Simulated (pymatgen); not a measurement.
# CrN seen with X-rays and with neutrons

CrN (space group P4/nmm, No. 129), a = 2.932 Å and c = 4.135 Å (computed by DFT). Both patterns were computed from this one structure by kinematic theory, for X-rays of 0.2066 Å and neutrons of 1.909 Å (nuclear scattering alone). The axis Q = 4π sin θ/λ doesn’t depend on the wavelength, so lines of the same planes stand at the same place.

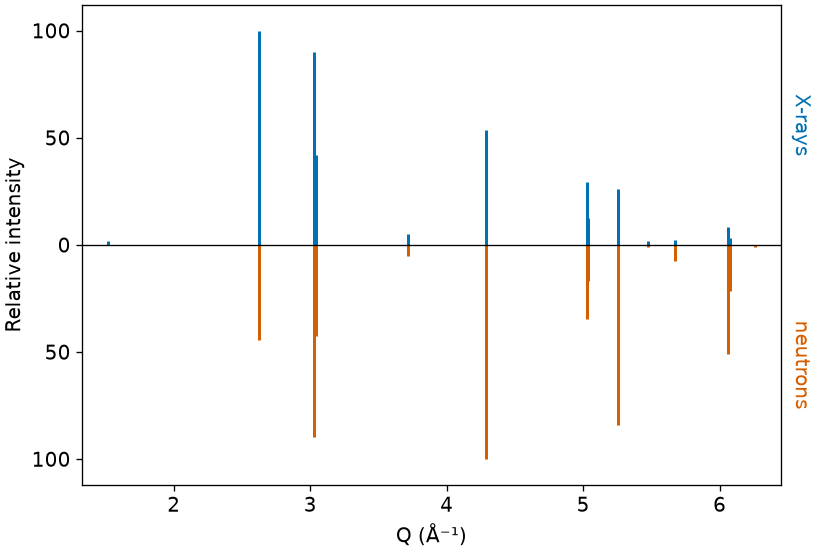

In the range that both cover, (101) (d = 2.392 Å) is the strongest line with X-rays and (112) (d = 1.464 Å) with neutrons. (202) goes from 26 % with X-rays to 84 % with neutrons. (101) goes from 100 % with X-rays to 45 % with neutrons. X-rays scatter from electrons, so Cr with 24 of them outweighs N with 7, and the atoms' scattering falls off towards high Q. Neutrons scatter from nuclei, without such a fall-off, and with scattering lengths that have nothing to do with the number of electrons: 3.6 fm for Cr and 9.4 fm for N. Both patterns are scaled to their strongest line in the range shown; lines under about 1 % are missing. Whether CrN takes this structure at room conditions isn't tested here.

Wall times of the underlying runs (pymatgen, CrN), all on 1 thread of Arm Neoverse V2, shared host:

| run | wall time |
| --- | --- |
| X-ray powder pattern | 1.4 s |
| neutron powder pattern | 1.3 s |
